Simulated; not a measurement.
**Molecular dynamics of C3H10AlClO (part 1 of 2)**

C3H10AlClO, SMILES C[OH+][Al-]([CH3])([CH3])[Cl], computed with RKS r2SCAN/6-31G*.

The geometry comes from this level: PBE0-D4/def2-TZVP. Figures and captions count atoms from 1; the log counts them from 0 in places.

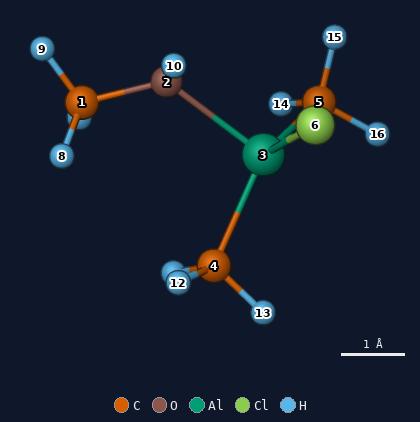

*The input geometry (ball-and-stick view, seen at a tilt; atoms are numbered from 1 in the order of the input). Sticks mark near contacts.*

Bond lengths as drawn: Al–C 1.95 to 1.96 Å, Al–Cl 2.17 Å, Al–O 1.99 Å, C–H 1.09 to 1.10 Å, C–O 1.43 Å and H–O 0.97 Å.

### Input file
```yaml
crystal:
  periodic: [false, false, false]
  atoms:
    - {symbol: C, position_ang: [1.408990, -1.644027, 0.221536]}
    - {symbol: O, position_ang: [1.007836, -0.433298, 0.870314]}
    - {symbol: Al, position_ang: [-0.267060, 0.884617, 0.108293]}
    - {symbol: C, position_ang: [-0.204003, 0.523571, -1.815842]}
    - {symbol: C, position_ang: [-1.900684, 0.657914, 1.151037]}
    - {symbol: Cl, position_ang: [1.027640, 2.507899, 0.752884]}
    - {symbol: H, position_ang: [0.498860, -2.189037, -0.018144]}
    - {symbol: H, position_ang: [1.957167, -1.429917, -0.696837]}
    - {symbol: H, position_ang: [2.017450, -2.237000, 0.904379]}
    - {symbol: H, position_ang: [1.769329, 0.098939, 1.141055]}
    - {symbol: H, position_ang: [-0.625202, -0.452870, -2.079348]}
    - {symbol: H, position_ang: [0.809873, 0.572944, -2.225171]}
    - {symbol: H, position_ang: [-0.794739, 1.270420, -2.356741]}
    - {symbol: H, position_ang: [-2.361316, -0.321603, 0.983028]}
    - {symbol: H, position_ang: [-1.717997, 0.759342, 2.224539]}
    - {symbol: H, position_ang: [-2.649042, 1.409305, 0.879219]}
basis:
  gaussian: {orbitals: "6-31G*"}
hamiltonian: {xc: {name: r2SCAN}}
md: {timestep: 0.5 fs, n_steps: 30, ensemble: nvt_langevin, temperature: 300, initial_velocities: maxwell_boltzmann, friction: 0.01, seed: 688}
```

Run on 4 threads of Arm Neoverse V2, 23 GiB of memory available, shared host.

Run as:
```bash
dft run in.yaml --threads 4 --pin off --events-out ev --progress --plain --max-ram 11315MiB
```

### The program's output
```
Functional definition: r2SCAN
  name "r2SCAN"
  cite "Furness, Kaplan, Ning, Perdew & Sun, J. Phys. Chem. Lett. 11, 8208 (2020) doi:10.1021/acs.jpclett.0c02405"
  cite "Furness, Kaplan, Ning, Perdew & Sun, J. Phys. Chem. Lett. 11, 9248 (2020) doi:10.1021/acs.jpclett.0c03077"
  parent r2scan
  parameter k0 = 0.174
  parameter k1 = 0.065
  parameter a1 = 4.9479
  exchange = r2scan_x(k0 = k0, k1 = k1, a1 = a1)
  correlation = r2scan_c
1519 factors; their error is unknown
mean field evaluation 1: about -24424.8278 eV, gradient 7.6e1 eV
mean field evaluation 2: about -24416.5657 eV, gradient 9.3e1 eV
mean field evaluation 4: about -24437.9741 eV, gradient 4.6e0 eV
mean field evaluation 8: about -24438.0224 eV, gradient 9.7e-2 eV
mean field evaluation 16: about -24437.9486 eV, gradient 1.6e-4 eV
mean field -24437.94860121 eV, -898.0780464579 hartree, gradient 4.1e-5 eV, S^2 0.000000; 0 other end points of the search recorded, 0 dependent functions left out
the calculation of the forces begins
reference -24437.94861271 eV, -898.0780468807 hartree; 33, 33 occupied and 85, 85 virtual orbitals, 1519 factors
md step     0: t =     0.00 fs  T =   281.2 K  F+E_penalty+E_count = -24437.94860121 eV  E_kin = 0.581670 eV  (28 SCF iters)
these checks for a lower state are left out or cut short: starts, cluster_reference, orbital_swaps, neighbouring_geometries, increment
1519 factors; their error is unknown
mean field -24437.94182484 eV, -898.0777974311 hartree, gradient 9.1e-6 eV, S^2 0.000000; 0 other end points of the search recorded, 0 dependent functions left out
the calculation of the forces begins
reference -24437.94183635 eV, -898.0777978540 hartree; 33, 33 occupied and 85, 85 virtual orbitals, 1519 factors
md step     1: t =     0.50 fs  T =   276.1 K  F+E_penalty+E_count = -24437.94182484 eV  E_kin = 0.570948 eV  (30 SCF iters)
[... from here on the SCF iterations and repeated set-up lines of each step are left out, up to the last step ...]
md step     2: t =     1.00 fs  T =   260.8 K  F+E_penalty+E_count = -24437.91025095 eV  E_kin = 0.539359 eV  (30 SCF iters)
md step     3: t =     1.50 fs  T =   229.1 K  F+E_penalty+E_count = -24437.86489390 eV  E_kin = 0.473721 eV  (30 SCF iters)
md step     4: t =     2.00 fs  T =   226.3 K  F+E_penalty+E_count = -24437.81852617 eV  E_kin = 0.468068 eV  (30 SCF iters)
md step     5: t =     2.50 fs  T =   218.8 K  F+E_penalty+E_count = -24437.78126280 eV  E_kin = 0.452453 eV  (29 SCF iters)
md step     6: t =     3.00 fs  T =   206.3 K  F+E_penalty+E_count = -24437.75993150 eV  E_kin = 0.426730 eV  (30 SCF iters)
md step     7: t =     3.50 fs  T =   213.6 K  F+E_penalty+E_count = -24437.75629601 eV  E_kin = 0.441825 eV  (29 SCF iters)
md step     8: t =     4.00 fs  T =   217.9 K  F+E_penalty+E_count = -24437.76331896 eV  E_kin = 0.450634 eV  (29 SCF iters)
md step     9: t =     4.50 fs  T =   221.3 K  F+E_penalty+E_count = -24437.77200482 eV  E_kin = 0.457765 eV  (29 SCF iters)
md step    10: t =     5.00 fs  T =   234.4 K  F+E_penalty+E_count = -24437.77503587 eV  E_kin = 0.484812 eV  (29 SCF iters)
md step    11: t =     5.50 fs  T =   205.4 K  F+E_penalty+E_count = -24437.76397075 eV  E_kin = 0.424823 eV  (28 SCF iters)
md step    12: t =     6.00 fs  T =   191.3 K  F+E_penalty+E_count = -24437.73811848 eV  E_kin = 0.395683 eV  (29 SCF iters)
md step    13: t =     6.50 fs  T =   172.6 K  F+E_penalty+E_count = -24437.70159865 eV  E_kin = 0.356955 eV  (30 SCF iters)
md step    14: t =     7.00 fs  T =   142.1 K  F+E_penalty+E_count = -24437.66088727 eV  E_kin = 0.293806 eV  (29 SCF iters)
md step    15: t =     7.50 fs  T =   124.3 K  F+E_penalty+E_count = -24437.62712323 eV  E_kin = 0.257061 eV  (30 SCF iters)
md step    16: t =     8.00 fs  T =   116.8 K  F+E_penalty+E_count = -24437.61213187 eV  E_kin = 0.241561 eV  (30 SCF iters)
md step    17: t =     8.50 fs  T =   131.2 K  F+E_penalty+E_count = -24437.62098698 eV  E_kin = 0.271430 eV  (31 SCF iters)
md step    18: t =     9.00 fs  T =   148.7 K  F+E_penalty+E_count = -24437.64941324 eV  E_kin = 0.307605 eV  (29 SCF iters)
md step    19: t =     9.50 fs  T =   172.2 K  F+E_penalty+E_count = -24437.68594761 eV  E_kin = 0.356116 eV  (29 SCF iters)
md step    20: t =    10.00 fs  T =   185.6 K  F+E_penalty+E_count = -24437.71868509 eV  E_kin = 0.383834 eV  (30 SCF iters)
md step    21: t =    10.50 fs  T =   212.1 K  F+E_penalty+E_count = -24437.73953259 eV  E_kin = 0.438683 eV  (30 SCF iters)
md step    22: t =    11.00 fs  T =   207.4 K  F+E_penalty+E_count = -24437.74046175 eV  E_kin = 0.428894 eV  (30 SCF iters)
md step    23: t =    11.50 fs  T =   206.2 K  F+E_penalty+E_count = -24437.72101324 eV  E_kin = 0.426539 eV  (29 SCF iters)
md step    24: t =    12.00 fs  T =   189.4 K  F+E_penalty+E_count = -24437.68624832 eV  E_kin = 0.391645 eV  (28 SCF iters)
md step    25: t =    12.50 fs  T =   169.7 K  F+E_penalty+E_count = -24437.64790263 eV  E_kin = 0.350947 eV  (29 SCF iters)
md step    26: t =    13.00 fs  T =   169.5 K  F+E_penalty+E_count = -24437.61799172 eV  E_kin = 0.350578 eV  (30 SCF iters)
md step    27: t =    13.50 fs  T =   165.4 K  F+E_penalty+E_count = -24437.60369376 eV  E_kin = 0.342086 eV  (30 SCF iters)
md step    28: t =    14.00 fs  T =   155.8 K  F+E_penalty+E_count = -24437.60916583 eV  E_kin = 0.322287 eV  (30 SCF iters)
md step    29: t =    14.50 fs  T =   170.8 K  F+E_penalty+E_count = -24437.62912423 eV  E_kin = 0.353287 eV  (29 SCF iters)
these checks for a lower state are left out or cut short: starts, cluster_reference, orbital_swaps, neighbouring_geometries, increment
1519 factors; their error is unknown
mean field -24437.65373746 eV, -898.0672104149 hartree, gradient 8.9e-6 eV, S^2 0.000000; 0 other end points of the search recorded, 0 dependent functions left out
the calculation of the forces begins
reference -24437.65374899 eV, -898.0672108387 hartree; 33, 33 occupied and 85, 85 virtual orbitals, 1519 factors
1519 factors; their error is unknown
mean field evaluation 256: about -24437.7298 eV, gradient 3.3e-1 eV
mean field -24437.65373746 eV, -898.0672104149 hartree, gradient 9.9e-6 eV, S^2 0.000000; 1 other end points of the search recorded, 0 dependent functions left out
the calculation of the forces begins
reference -24437.65374899 eV, -898.0672108387 hartree; 33, 33 occupied and 85, 85 virtual orbitals, 1519 factors
md step    30: t =    15.00 fs  T =   186.8 K  F+E_penalty+E_count = -24437.65373746 eV  E_kin = 0.386232 eV  (29 SCF iters)
```

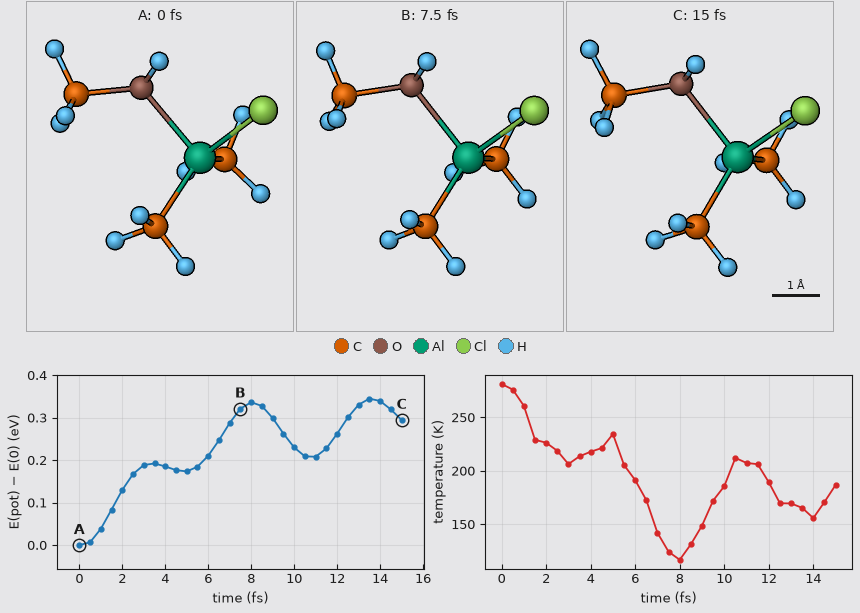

*Frames of the molecular dynamics (ball-and-stick, seen at a tilt) above the curves, on which the letters mark them.*

The trajectory kept here has 31 frames over 15 fs. The temperature starts at 281 K, ranges from 117 to 281 K and averages 169 K over the second half. The potential energy ends 0.295 eV above its first value. After an unweighted best fit of the last frame on the first, the root-mean-square displacement is 0.14 Å, and H8 has moved furthest (0.24 Å).

```
Total energy: -24437.65374899 eV, -898.0672108387 hartree
Atom 0 at     1.425553    -1.679856     0.217802 Å, force    -0.301853    -0.322578     0.148285 eV/Å
Atom 1 at     1.062518    -0.437480     0.954685 Å, force     0.604483    -0.642343    -0.927812 eV/Å
Atom 2 at    -0.223829     0.838732     0.085127 Å, force    -0.828660     0.923994     1.142193 eV/Å
Atom 3 at    -0.186545     0.538641    -1.836876 Å, force     0.333717    -0.659058    -0.955697 eV/Å
Atom 4 at    -1.952042     0.659885     1.167803 Å, force     1.109539    -0.009087    -0.788097 eV/Å
Atom 5 at     0.992298     2.568990     0.729945 Å, force     0.015773    -0.284156    -0.117715 eV/Å
Atom 6 at     0.475802    -2.257255     0.119103 Å, force     0.688746     0.309276     0.410090 eV/Å
Atom 7 at     1.744885    -1.457052    -0.826505 Å, force     0.148147     0.074850     0.762028 eV/Å
Atom 8 at     2.200459    -2.246319     0.822136 Å, force    -0.911467     0.660992    -0.761389 eV/Å
Atom 9 at     1.870850     0.122232     0.993052 Å, force    -0.218439    -0.025273     0.221302 eV/Å
Atom 10 at    -0.573761    -0.479852    -2.068486 Å, force    -0.229497     0.409735    -0.004535 eV/Å
Atom 11 at     0.774942     0.557654    -2.402962 Å, force    -0.232494     0.224637     0.570015 eV/Å
Atom 12 at    -0.829064     1.274057    -2.365124 Å, force     0.047361    -0.330954     0.269754 eV/Å
Atom 13 at    -2.188598    -0.395398     1.112939 Å, force    -0.577449    -0.616261    -0.229904 eV/Å
Atom 14 at    -1.895922     0.842700     2.232961 Å, force     0.380249     0.387312     0.453952 eV/Å
Atom 15 at    -2.793112     1.248701     0.788135 Å, force    -0.028158    -0.101087    -0.192469 eV/Å
Dipole moment:     0.439006    -1.185349    -0.177007 e Å
```

### Trajectory as extended XYZ (Å, eV, eV/Å), 13 of the 31 frames kept, from step=0 to step=30
```
16
Properties=species:S:1:pos:R:3:forces:R:3 step=0 time_fs=0.0 energy=-24437.94860 temperature=281.2
C     1.4090   -1.6440    0.2215    0.1382  -0.2701  -0.1922
O     1.0078   -0.4333    0.8703   -0.3985   0.0032   0.1825
Al   -0.2671    0.8846    0.1083   -0.1662  -0.0296  -0.0926
C    -0.2040    0.5236   -1.8158    0.0178   0.0247   0.1242
C    -1.9007    0.6579    1.1510    0.0966   0.0332  -0.0525
Cl    1.0276    2.5079    0.7529    0.1022   0.1612   0.0474
H     0.4989   -2.1890   -0.0181   -0.1239  -0.0142  -0.0016
H     1.9572   -1.4299   -0.6968    0.0696   0.0322  -0.1266
H     2.0175   -2.2370    0.9044    0.0667  -0.0529   0.1012
H     1.7693    0.0989    1.1411    0.3880   0.1815   0.1254
H    -0.6252   -0.4529   -2.0793   -0.0449  -0.1249  -0.0646
H     0.8099    0.5729   -2.2252    0.1232  -0.0005  -0.0970
H    -0.7947    1.2704   -2.3567   -0.0636   0.0836  -0.0922
H    -2.3613   -0.3216    0.9830   -0.0798  -0.1211   0.0005
H    -1.7180    0.7593    2.2245   -0.0104   0.0082   0.1485
H    -2.6490    1.4093    0.8792   -0.1148   0.0856  -0.0104
16
Properties=species:S:1:pos:R:3:forces:R:3 step=2 time_fs=1.0 energy=-24437.91025 temperature=260.8
C     1.4035   -1.6473    0.2149    0.9295  -0.4757   0.5448
O     1.0109   -0.4308    0.8786    0.0147   0.0953   0.1636
Al   -0.2637    0.8808    0.1056   -0.2304   0.0760   0.0858
C    -0.2014    0.5227   -1.8179    0.1923   0.0727  -0.2651
C    -1.9045    0.6583    1.1579    0.4765   0.3516  -0.5573
Cl    1.0258    2.5119    0.7518    0.1037   0.1356   0.0327
H     0.4961   -2.2050   -0.0109   -0.0787   0.0610   0.0118
H     1.9579   -1.4204   -0.7017   -0.0861  -0.0452  -0.0421
H     2.0501   -2.2395    0.9161   -0.5604   0.4020  -0.5630
H     1.7882    0.1090    1.1361   -0.0974  -0.1579  -0.0549
H    -0.6498   -0.4537   -2.0665    0.1961   0.0157  -0.0585
H     0.8278    0.5791   -2.2463   -0.5663  -0.1015   0.1286
H    -0.8175    1.2632   -2.3586    0.1799  -0.0482   0.0638
H    -2.3489   -0.3052    0.9776   -0.3246  -0.7840  -0.0570
H    -1.7420    0.7619    2.2188    0.1030   0.0545   0.6478
H    -2.6595    1.3857    0.8718   -0.2518   0.3481  -0.0810
16
Properties=species:S:1:pos:R:3:forces:R:3 step=5 time_fs=2.5 energy=-24437.78126 temperature=218.8
C     1.3988   -1.6537    0.2070    1.5965  -0.4597   1.1763
O     1.0169   -0.4294    0.8911    0.4100   0.1614   0.0621
Al   -0.2590    0.8744    0.1025   -0.2903   0.2304   0.3186
C    -0.1968    0.5224   -1.8215    0.2225   0.0970  -0.4756
C    -1.9089    0.6598    1.1676    0.5959   0.5265  -1.0568
Cl    1.0225    2.5182    0.7496    0.1032   0.0892   0.0111
H     0.4885   -2.2218    0.0025    0.0711   0.1544   0.0196
H     1.9594   -1.4097   -0.7077   -0.2918  -0.1457   0.0446
H     2.0908   -2.2363    0.9236   -1.1252   0.6712  -1.0850
H     1.8115    0.1206    1.1268   -0.5736  -0.4869  -0.1999
H    -0.6835   -0.4484   -2.0475    0.4884   0.0778  -0.1002
H     0.8430    0.5922   -2.2710   -1.1236  -0.2487   0.3078
H    -0.8427    1.2518   -2.3541    0.3679  -0.0492   0.1493
H    -2.3387   -0.2958    0.9668   -0.4097  -1.2047  -0.0461
H    -1.7807    0.7655    2.2229    0.1851   0.0792   0.9774
H    -2.6830    1.3546    0.8592   -0.2263   0.5078  -0.1033
```
